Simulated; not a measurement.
**AlCo (Pm-3m) under biaxial strain in the (111) plane**

Wanted: the shifts of the zone-centre modes of AlCo (Pm-3m) with strain.

Calculated with an electronic-structure code; DFT LDA, scalar-relativistic, plane waves, PAW; PAW set soft_1.

### Step 1. The starting structure

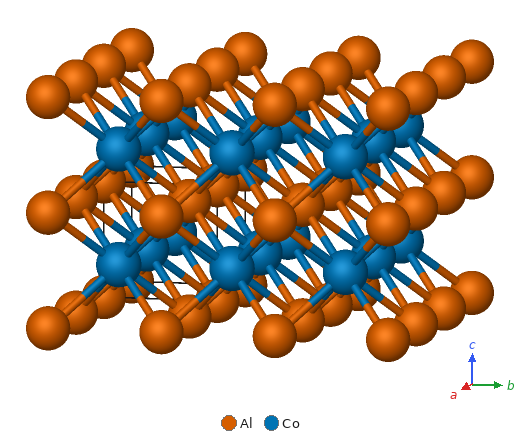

The cell as given, slightly off an axis (aluminium orange, cobalt blue). 3×3×2 cells are drawn. Some periodic images of atoms are drawn too.

### Step 2. Bringing the structure to rest

Harmonic phonons are second derivatives at a point where the forces vanish, and they are wanted at zero stress, so atoms and cell are relaxed first.

File input.yaml:

```yaml
crystal:
  lattice:
    - [2.81940321, 0.0, 0.0]
    - [0.0, 2.81940321, 0.0]
    - [0.0, 0.0, 2.81940321]
  atoms:
    - { symbol: Al, position: [0.0, 0.0, 0.0] }
    - { symbol: Co, position: [0.5, 0.5, 0.5] }
kpoints:
  mp_grid: { grid: [14, 14, 14] }
hamiltonian:
  xc: lda
  pseudopotentials: { kind: paw, paw: { folder: soft_1 }, xc_functional: pbe }
scf:
  occupations: { method: gaussian, width: 0.1 }
output:
  forces: true
  stress: true
  eigenvalues: true
  write_density: true
  write_potential: true
  elf: true
  volumetric_format: npy
relax:
  adjacent_minimum: "off"
  f_tol: 0.005
  max_steps: 80
  cell: { stress_tol: 0.05 }
```

The run is started by

```bash
dft run input.yaml --threads 4 --pin off --max-ram 10240MiB --backend cpu --events-out ev --progress --plain --runs-dir out
```

Numbers of over 12 decimals in the logs are rounded to 6 here.

The log of the run:

```text
Engine: dft, x86_64-unknown-linux-gnu
Pseudopotentials: kind: paw
Pseudopotential: Al, paw, valence charge 3, recommended cutoff 420 eV (normal), soft_1/Al.paw
Pseudopotential: Co, paw, valence charge 17, recommended cutoff 420 eV (normal), soft_1/Co.paw
Functional definition: SPW92
  exchange = slater_x
  correlation = pw_c
Crystal: 2 atoms, lattice volume = 22.412 Å³
Basis set: ecut = 420 eV, 461 PW (Γ)
Bands: 14, of which v1, the nominal top of the filled ones, is band 10 counted from 1 (9 counted from 0)
Symmetry: 48 space group operations
Space group: Pm-3m (ITA 221), of the structure as read, at distance tolerance 2.8e-5 Å
k-points: 120 of 2744
Non-local potential: Al, projectors of the file, l = 0: 2, l = 1: 2, l = 2: 1
Non-local potential: Co, projectors of the file, l = 0: 3, l = 1: 2, l = 2: 3, l = 3: 1
PAW form: soft (Blöchl's): semilocal exchange-correlation on the pseudo side does not see the compensation charge
PAW frozen core: Al, regenerated for the run's functional, and the local potential with it (the file was generated under x = pbe(κ = 0.804, μ = 0.219515), c = pbe(β = 0.066725))
PAW frozen core: Co, regenerated for the run's functional, and the local potential with it (the file was generated under x = pbe(κ = 0.804, μ = 0.219515), c = pbe(β = 0.066725))
PAW one-centre angular grid: Al, 110 points (default); XC on 64 Gauss nodes
PAW one-centre angular grid: Co, 590 points (default); XC on 64 Gauss nodes
Initial density: superposition of atomic densities (chi_scale 0.1, normalization cell, long waves kept (reshape's long-wave potential 0.00 eV rms))
Initial wavefunctions: pseudopotential atomic-orbital guess
Functional: x = slater, c = lda
SCF iter   1: F=—  HF=-5577.255179 eV  |F-HF|=—  |Δ(HF+E_count)|=         —  Δρ=7.40e-2  dr2=1.09e0  ethr=3.10e-3  ⟨swp⟩=4.1  Hψ=7760  notcnv=0
preconditioner: auto → none  [metal: Δε(μ)=0.064 eV  Ē_g=8.739 eV  σ=0.100 eV  W_gap=0.34  n_scr=6 (ndim 8)  ℏωp=27.2 eV  f_vac=0.000  D(μ)=0.67/eV (n_scr^D=6)  sad-step TF]
SCF iter   2: F=—  HF=-5577.217112 eV  |F-HF|=—  |Δ(HF+E_count)|=   3.81e-2  Δρ=8.07e-2  dr2=1.30e0  ethr=3.10e-3  ⟨swp⟩=1.0  Hψ=2643  notcnv=0
SCF iter   3: F=—  HF=-5577.003585 eV  |F-HF|=—  |Δ(HF+E_count)|=   2.14e-1  Δρ=1.52e-2  dr2=4.54e-2  ethr=3.10e-3  ⟨swp⟩=2.5  Hψ=2603  notcnv=0
SCF iter   4: F=—  HF=-5576.994831 eV  |F-HF|=—  |Δ(HF+E_count)|=   8.75e-3  Δρ=4.02e-3  dr2=2.88e-3  ethr=2.27e-4  ⟨swp⟩=1.2  Hψ=2591  notcnv=0  defer=8
SCF iter   5: F=—  HF=-5576.994220 eV  |F-HF|=—  |Δ(HF+E_count)|=   6.11e-4  Δρ=3.02e-4  dr2=2.13e-5  ethr=1.44e-5  ⟨swp⟩=1.7  Hψ=2010  notcnv=0  defer=8
SCF iter   6: F=—  HF=-5576.994206 eV  |F-HF|=—  |Δ(HF+E_count)|=   1.40e-5  Δρ=2.06e-5  dr2=4.89e-8  ethr=5.00e-10  ⟨swp⟩=7.4  Hψ=12470  notcnv=0
SCF iter   7: F=-5576.994206 eV  HF=-5576.994206 eV  |F-HF|=2.57e-9  |Δ(HF+E_count)|=   4.98e-8  Δρ=4.10e-6  dr2=2.21e-9  ethr=2.44e-10  ⟨swp⟩=6.4  Hψ=8182  notcnv=0
SCF 1 converged in 7 iterations: F = -5576.994206 eV  dr2 = 2.21e-9
  greatest PAW one-centre occupation: 1.001 electrons in one spin orbital (limit 2), on the Co atom at site 1 (counted from 0), in its partial waves of l = 1
relax step   1: F+E_penalty+E_count = -5576.99420601 eV  Δ(F+E_penalty+E_count) = +0.000e0 eV  max|allowed force component| = 3.852e-29 eV/Å  Δτ_max = 0.0000 Å  P = -5.424 GPa  Ω = 22.412 Å³  (7 SCF iters, dr2 threshold 1.00e-7 eV, accepted)
Crystal: 2 atoms, lattice volume = 22.068 Å³
Basis set: ecut = 420 eV, 437 PW (Γ)
Initial density: handed on by an earlier stage of this run
Initial wavefunctions: those handed on with the density
iter 1 solved again at ethr=1.78e-6 eV; its pass at ethr=3.10e-3 eV (dr2=3.55e-4 eV) is discarded
SCF iter   1: F=—  HF=-5577.002970 eV  |F-HF|=—  |Δ(HF+E_count)|=         —  Δρ=1.43e-3  dr2=3.00e-4  ethr=1.78e-6  ⟨swp⟩=1.1  Hψ=9980  notcnv=0
preconditioner: auto → none  [metal: Δε(μ)=0.080 eV  Ē_g=8.612 eV  σ=0.100 eV  W_gap=0.40  n_scr=6 (ndim 8)  ℏωp=27.4 eV  f_vac=0.000  D(μ)=0.62/eV (n_scr^D=6)]
SCF iter   2: F=—  HF=-5577.002885 eV  |F-HF|=—  |Δ(HF+E_count)|=   8.55e-5  Δρ=3.52e-4  dr2=1.62e-5  ethr=1.50e-6  ⟨swp⟩=1.1  Hψ=1742  notcnv=0
SCF iter   3: F=—  HF=-5577.002865 eV  |F-HF|=—  |Δ(HF+E_count)|=   1.98e-5  Δρ=6.68e-5  dr2=5.44e-7  ethr=8.11e-8  ⟨swp⟩=2.3  Hψ=2377  notcnv=0
iter 4 did not close the SCF: its close was put off for the readings that it lacked (scf_convergence_deferred on its scf_iter line)
SCF iter   4: F=-5577.002865 eV  HF=-5577.002865 eV  |F-HF|=6.33e-8  |Δ(HF+E_count)|=   3.71e-7  Δρ=3.00e-5  dr2=1.08e-7  ethr=2.72e-9  ⟨swp⟩=2.0  Hψ=2807  notcnv=0
iter 5 did not close the SCF: its close was put off for the readings that it lacked (scf_convergence_deferred on its scf_iter line)
SCF iter   5: F=-5577.002865 eV  HF=-5577.002865 eV  |F-HF|=6.37e-12  |Δ(HF+E_count)|=   7.29e-9  Δρ=5.78e-7  dr2=3.28e-11  ethr=5.39e-10  ⟨swp⟩=1.3  Hψ=1833  notcnv=0
SCF iter   6: F=-5577.002865 eV  HF=-5577.002865 eV  |F-HF|=2.73e-12  |Δ(HF+E_count)|=  9.09e-13  Δρ=8.90e-8  dr2=7.08e-13  ethr=1.00e-12  ⟨swp⟩=3.8  Hψ=7762  notcnv=0
SCF 2 converged in 6 iterations: F = -5577.002865 eV  dr2 = 7.08e-13
relax step   2: F+E_penalty+E_count = -5577.00286466 eV  Δ(F+E_penalty+E_count) = -8.659e-3 eV  max|allowed force component| = 2.482e-30 eV/Å  Δτ_max = 0.0000 Å  P = -2.468 GPa  Ω = 22.068 Å³  energy of the carried Pulay correction = +1.437e-4 eV  (6 SCF iters, dr2 threshold 2.00e-7 eV, accepted)
Crystal: 2 atoms, lattice volume = 21.788 Å³
iter 1 solved again at ethr=1.01e-6 eV; its pass at ethr=3.10e-3 eV (dr2=2.02e-4 eV) is discarded
SCF iter   1: F=—  HF=-5577.005130 eV  |F-HF|=—  |Δ(HF+E_count)|=         —  Δρ=1.18e-3  dr2=2.04e-4  ethr=1.01e-6  ⟨swp⟩=2.0  Hψ=9963  notcnv=0
preconditioner: auto → none  [metal: Δε(μ)=0.082 eV  Ē_g=8.710 eV  σ=0.100 eV  W_gap=0.41  n_scr=6 (ndim 8)  ℏωp=27.6 eV  f_vac=0.000  D(μ)=0.60/eV (n_scr^D=0)]
SCF iter   2: F=—  HF=-5577.005072 eV  |F-HF|=—  |Δ(HF+E_count)|=   5.86e-5  Δρ=2.96e-4  dr2=1.14e-5  ethr=1.01e-6  ⟨swp⟩=1.1  Hψ=1735  notcnv=0
SCF iter   3: F=—  HF=-5577.005057 eV  |F-HF|=—  |Δ(HF+E_count)|=   1.47e-5  Δρ=5.46e-5  dr2=3.57e-7  ethr=5.70e-8  ⟨swp⟩=2.3  Hψ=2360  notcnv=0
iter 4 did not close the SCF: its close was put off for the readings that it lacked (scf_convergence_deferred on its scf_iter line)
SCF iter   4: F=-5577.005057 eV  HF=-5577.005057 eV  |F-HF|=4.41e-8  |Δ(HF+E_count)|=   2.23e-7  Δρ=2.51e-5  dr2=7.44e-8  ethr=1.78e-9  ⟨swp⟩=2.0  Hψ=2853  notcnv=0
iter 5 did not close the SCF: its close was put off for the readings that it lacked (scf_convergence_deferred on its scf_iter line)
SCF iter   5: F=-5577.005057 eV  HF=-5577.005057 eV  |F-HF|=9.09e-12  |Δ(HF+E_count)|=   5.31e-9  Δρ=3.28e-7  dr2=9.39e-12  ethr=3.72e-10  ⟨swp⟩=1.4  Hψ=1885  notcnv=0
SCF iter   6: F=-5577.005057 eV  HF=-5577.005057 eV  |F-HF|=9.09e-13  |Δ(HF+E_count)|=  6.37e-12  Δρ=5.41e-8  dr2=2.56e-13  ethr=1.00e-12  ⟨swp⟩=4.0  Hψ=7420  notcnv=0
SCF 3 converged in 6 iterations: F = -5577.005057 eV  dr2 = 2.56e-13
  greatest PAW one-centre occupation: 1.002 electrons in one spin orbital (limit 2), on the Co atom at site 1 (counted from 0), in its partial waves of l = 1
relax step   3: F+E_penalty+E_count = -5577.00505673 eV  Δ(F+E_penalty+E_count) = -2.192e-3 eV  max|allowed force component| = 4.667e-30 eV/Å  Δτ_max = 0.0000 Å  P = +0.118 GPa  Ω = 21.788 Å³  energy of the carried Pulay correction = +2.619e-4 eV  (6 SCF iters, dr2 threshold 2.00e-7 eV, accepted)
[...]
relax step   4: F+E_penalty+E_count = -5577.00505590 eV  Δ(F+E_penalty+E_count) = +8.346e-7 eV  max|allowed force component| = 2.087e-30 eV/Å  Δτ_max = 0.0000 Å  P = -0.002 GPa  Ω = 21.801 Å³  energy of the carried Pulay correction = +2.566e-4 eV  (6 SCF iters, accepted)
Initial wavefunctions: pseudopotential atomic-orbital guess (no wavefunctions were taken with the density)
iter 1 solved again at ethr=1.80e-8 eV; its pass at ethr=3.10e-3 eV (dr2=3.59e-6 eV) is discarded
SCF iter   1: F=—  HF=-5577.004829 eV  |F-HF|=—  |Δ(HF+E_count)|=         —  Δρ=3.56e-5  dr2=3.60e-8  ethr=1.80e-8  ⟨swp⟩=3.0  Hψ=12702  notcnv=0
SCF iter   2: F=—  HF=-5577.004830 eV  |F-HF|=—  |Δ(HF+E_count)|=   1.35e-6  Δρ=1.62e-5  dr2=6.28e-9  ethr=1.80e-10  ⟨swp⟩=2.3  Hψ=2653  notcnv=0
SCF iter   3: F=—  HF=-5577.004830 eV  |F-HF|=—  |Δ(HF+E_count)|=   8.83e-9  Δρ=3.16e-6  dr2=6.01e-10  ethr=3.14e-11  ⟨swp⟩=1.0  Hψ=1680  notcnv=0
iter 4 did not close the SCF: its close was put off for the readings that it lacked (scf_convergence_deferred on its scf_iter line)
SCF iter   4: F=-5577.004830 eV  HF=-5577.004830 eV  |F-HF|=5.46e-12  |Δ(HF+E_count)|=  1.12e-10  Δρ=2.31e-7  dr2=6.86e-12  ethr=3.01e-12  ⟨swp⟩=2.0  Hψ=2261  notcnv=0
iter 5 did not close the SCF: its close was put off for the readings that it lacked (scf_convergence_deferred on its scf_iter line)
SCF iter   5: F=-5577.004830 eV  HF=-5577.004830 eV  |F-HF|=1.82e-12  |Δ(HF+E_count)|=  1.82e-12  Δρ=6.12e-9  dr2=1.98e-15  ethr=1.00e-12  ⟨swp⟩=1.0  Hψ=1680  notcnv=0
iter 6 did not close the SCF: its close was put off for the readings that it lacked (scf_convergence_deferred on its scf_iter line)
SCF iter   6: F=-5577.004830 eV  HF=-5577.004830 eV  |F-HF|=0.00e0  |Δ(HF+E_count)|=  9.09e-13  Δρ=7.38e-10  dr2=1.03e-16  ethr=1.00e-12  ⟨swp⟩=1.0  Hψ=1680  notcnv=0
iter 7 did not close the SCF: its close was put off for the readings that it lacked (scf_convergence_deferred on its scf_iter line)
SCF iter   7: F=-5577.004830 eV  HF=-5577.004830 eV  |F-HF|=9.09e-13  |Δ(HF+E_count)|=    0.00e0  Δρ=4.81e-10  dr2=3.19e-17  ethr=1.00e-12  ⟨swp⟩=1.0  Hψ=1680  notcnv=0
SCF iter   8: F=-5577.004830 eV  HF=-5577.004830 eV  |F-HF|=1.82e-12  |Δ(HF+E_count)|=  9.09e-13  Δρ=1.46e-10  dr2=2.87e-18  ethr=1.00e-12  ⟨swp⟩=1.4  Hψ=4088  notcnv=0
SCF 5 converged in 8 iterations: F = -5577.004830 eV  dr2 = 2.87e-18
relax step   5: F+E_penalty+E_count = -5577.00482989 eV  Δ(F+E_penalty+E_count) = +2.260e-4 eV  max|allowed force component| = 1.113e-29 eV/Å  Δτ_max = 0.0000 Å  P = -0.015 GPa  Ω = 21.801 Å³  stress off target by 1.51e-2 GPa  SCF on the basis re-selected at this cell (its energy is not comparable with the rows above)  (8 SCF iters)
basis re-selected at this cell: Δ(F+E_penalty+E_count) = +2.260e-4 eV, ΔP = -0.013 GPa vs the last step (what re-selecting the basis moved, of the pressure what is left beyond the Pulay correction that the steps carried, after the strain that the cell walked since its last selection, with what the two solves' SCF thresholds leave and, on support functions, any second-order correction that the steps lacked; it is no m [...]
SCF converged after 8 iterations
Free energy (F): -5577.004830 eV
Harris-Foulkes:  -5577.004830 eV  (|F-HF|=1.82e-12)
Internal energy: -5577.001838 eV  (E = F + TS)
E sigma→0 (E₀):  -5577.003334 eV
Entropy (-TS):   -0.002992 eV (-1.496 meV/atom)
Fermi energy:    15.200696 eV
--- Per-component energies (eV) ---
  E_band       = -268.548143
  E_kinetic    = 324.806637
  E_local      = -3423.717579  (includes V_loc(G=0)·N_el)
  E_nonlocal   = 453.783121
  E_hartree    = 1549.069762
  E_xc         = -132.470001
  E_vxc        = -152.299938  (∫ρ·V_xc dr)
  E_paw        = -1958.991086  (= ΣΔE_a)
  E_vpaw       = -569.259873  (= ΣTr[D̂ρ^β])
  E_aug_tail   = -0.000035  (compensation charges beyond the density's cutoff)
  E_ewald      = -2389.956624
  E_core_change = 0.473968  (= ΣΔE_core)
  E_smearing   = -0.002992  (= −TS)
  E_closure    = 0.000000  (closes the sum)
  Σ components = -5577.004830   (vs F -5577.004830, Δ=0.00e0)
--- Forces (eV/Å), atoms counted from 1 ---
  atom   1  Al     0.00000000     0.00000000     0.00000000
  atom   2  Co     0.00000000     0.00000000     0.00000000
  max |Σ_I F_I| component: 2.30e-29 eV/Å
--- Stress (GPa, compression-positive) ---
       -0.015065       0.000000      -0.000000
        0.000000      -0.015065       0.000000
       -0.000000      -0.000000      -0.015065
  P = ⅓ Tr σ = -0.0151 GPa (-0.151 kbar)
--- Band table (eV; the first three rows and the last of 120) ---
  k-point 0: bands = [... 6 lower, 11.9116, 14.3150, 14.3150, 14.3150, 21.4217, 21.4217, 21.4217, 24.2158]
  k-point 1: bands = [... 6 lower, 11.9407, 14.2575, 14.2575, 14.3212, 20.4775, 21.5627, 21.5627, 24.1954]
  k-point 2: bands = [... 6 lower, 12.0233, 14.1040, 14.1040, 14.3387, 18.9048, 21.9677, 21.9677, 24.1357]
  k-point 119: bands = [... 6 lower, 10.9860, 14.9474, 14.9474, 17.5805, 17.5805, 17.5805, 19.7673, 20.9349]
--- Relaxed structure (4 steps of the walk, 4 accepted, 1 SCFs on fresh bases) ---
  F+E_penalty+E_count = -5577.00482989 eV   max|allowed force component| = 1.113e-29 eV/Å   (the final SCF, on the basis selected at the relaxed cell)
  cell:  # Å, volume = 21.8008 Å³
    - [2.793558, 0, 0]
    - [0, 2.793558, 0]
    - [0, 0, 2.793558]
  atoms:
    - { symbol: Al, position: [0, 0, 0] }
    - { symbol: Co, position: [0.5, 0.5, 0.5] }
```

It took 10 s on 4 threads of AMD EPYC (Zen 3), shared host; peak memory 0.37 GiB.

This run has no spin polarisation, although Co can carry a moment.

Relaxation path:

| step | energy less that of the first step (eV) | largest force component (eV/Å) | pressure (GPa) | volume (Å³) |
| --- | --- | --- | --- | --- |
| 1 | 0.0000 | 0.0000 | -5.42 | 22.41 |
| 2 | -0.0087 | 0.0000 | -2.47 | 22.07 |
| 3 | -0.0109 | 0.0000 | 0.12 | 21.79 |
| 4 | -0.0108 | 0.0000 | 0.00 | 21.80 |
| 5* | -0.0106 | 0.0000 | -0.02 | 21.80 |

Relaxation steps marked * repeat the geometry before them on a plane-wave basis chosen anew for their cell, so energy and pressure can jump there.

Forces are held to the 48 operations that the run works with; a distortion that breaks them can't arise in this run.

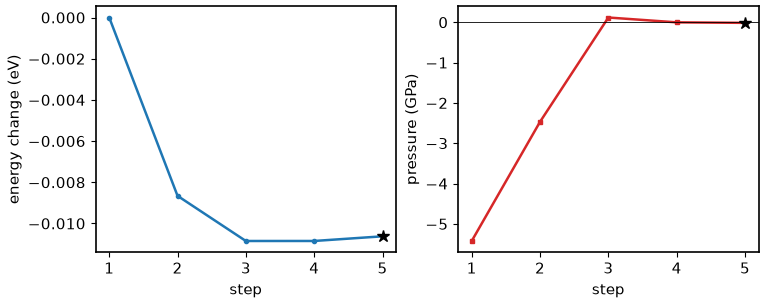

Energy and pressure along the relaxation. Stars mark steps on a basis chosen anew.

| conventional cell, symmetrised | before | after | change |
| --- | --- | --- | --- |
| a (Å) | 2.819 | 2.794 | -0.9 % |
| b (Å) | 2.819 | 2.794 | -0.9 % |
| c (Å) | 2.819 | 2.794 | -0.9 % |
| volume (Å³/atom) | 11.21 | 10.90 | -2.7 % |

Final coordinates:

```
Al Co
1.0
     2.79356    0.00000    0.00000
     0.00000    2.79356    0.00000
     0.00000    0.00000    2.79356
Al Co
1 1
Cartesian
  0.0000 0.0000 0.0000
  1.3968 1.3968 1.3968
```

Numbers from this step:

```yaml
pressure: -0.01506 GPa
volume_per_atom: 10.90 Å³
gap_on_the_k_mesh: 0 eV
```

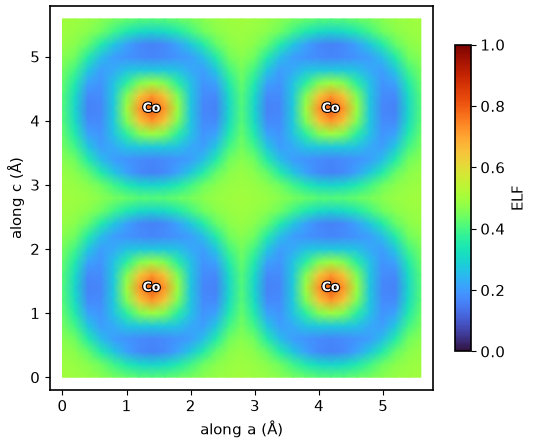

ELF in the ac plane at fractional y = 0.500, with atoms of Co within 0.2 Å of it. It is the smooth field of the valence electrons, not physical close to the nuclei.

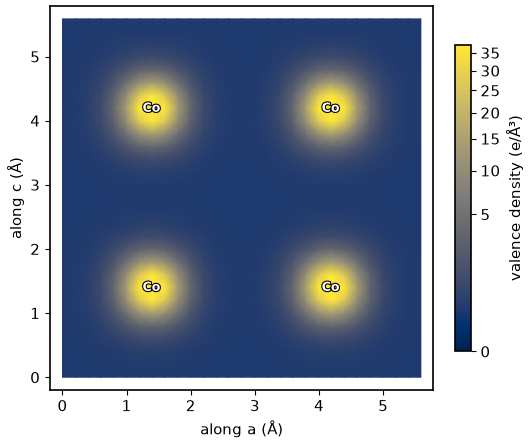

Valence density in the ac plane at fractional y = 0.500, with atoms of Co within 0.2 Å of it. It is the smooth field of the valence electrons, not physical close to the nuclei. The colour scale is stretched toward low values.

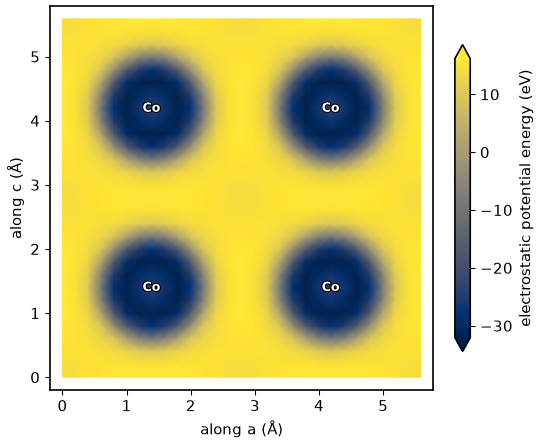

Electrostatic potential energy in the ac plane at fractional y = 0.500, with atoms of Co within 0.2 Å of it. With pseudopotentials it is smooth inside the atoms' cores, unlike the true potential.

In this step the volume went from 11.21 to 10.90 Å³/atom.

### Step 3. Tight relaxation

Phonons need small forces and stress, so the relaxation is finished with tight tolerances on 16×16×16 k points.

File input.yaml:

```yaml
crystal:
  lattice:
    - [2.7935581775, 0.0, 0.0]
    - [0.0, 2.7935581775, 0.0]
    - [0.0, 0.0, 2.7935581775]
  atoms:
    - { symbol: Al, position: [0.0, 0.0, 0.0] }
    - { symbol: Co, position: [0.5, 0.5, 0.5] }
kpoints:
  mp_grid: { grid: [16, 16, 16] }
hamiltonian:
  xc: lda
  pseudopotentials: { kind: paw, paw: { folder: soft_1 }, xc_functional: pbe }
scf:
  occupations: { method: methfessel_paxton, width: 0.2 }
output:
  forces: true
  stress: true
  eigenvalues: true
relax:
  adjacent_minimum: "off"
  f_tol: 0.001
  max_steps: 60
  cell: { stress_tol: 0.01 }
```

The log of the run:

```text
[...]
Crystal: 2 atoms, lattice volume = 21.801 Å³
Basis set: ecut = 420 eV, 437 PW (Γ)
Bands: 14, of which v1, the nominal top of the filled ones, is band 10 counted from 1 (9 counted from 0)
Symmetry: 48 space group operations
[...]
k-points: 165 of 4096
[...]
k-point 164: bands = [... 6 lower, 10.9884, 14.9497, 14.9497, 17.5848, 17.5848, 17.5848, 19.7739, 20.9398]
--- Relaxed structure (3 steps of the walk, 3 accepted, 1 SCFs on fresh bases) ---
[...]
cell:  # Å, volume = 21.7956 Å³
    - [2.793334, 0.0, 0.0]
    - [0, 2.793334, 0]
    - [0.0, 0, 2.793334]
  atoms:
    - { symbol: Al, position: [0, 0, 0] }
    - { symbol: Co, position: [0.5, 0.5, 0.5] }
[key lines of the parts left out:]
SCF converged after 5 iterations
Free energy (F): -5577.001083 eV
Fermi energy:    15.207320 eV
P = ⅓ Tr σ = 0.0003 GPa (0.003 kbar)
```

It took 14 s on 4 threads; peak memory 0.38 GiB; 26 s of CPU time.

Little changed from the start: no atom moved by 0.005 Å and no cell edge by 0.1 %.

This step gave:

* pressure: 3.14e-4 GPa

The forces vanish by symmetry and the pressure is 0.000 GPa, within the tolerances set. The cell now holds 10.90 Å³/atom.

[end of part 1 of 2]

[Logs are printed without paths, hosts, clocks, repeated set-up lines and the standing remarks that a program may print on its own settings, such as how far it seeks lower states.]

[Hosts, paths, dates, database ids (printed as entryN), source tags and the programs' standing remarks are cut or masked in the printed files.]
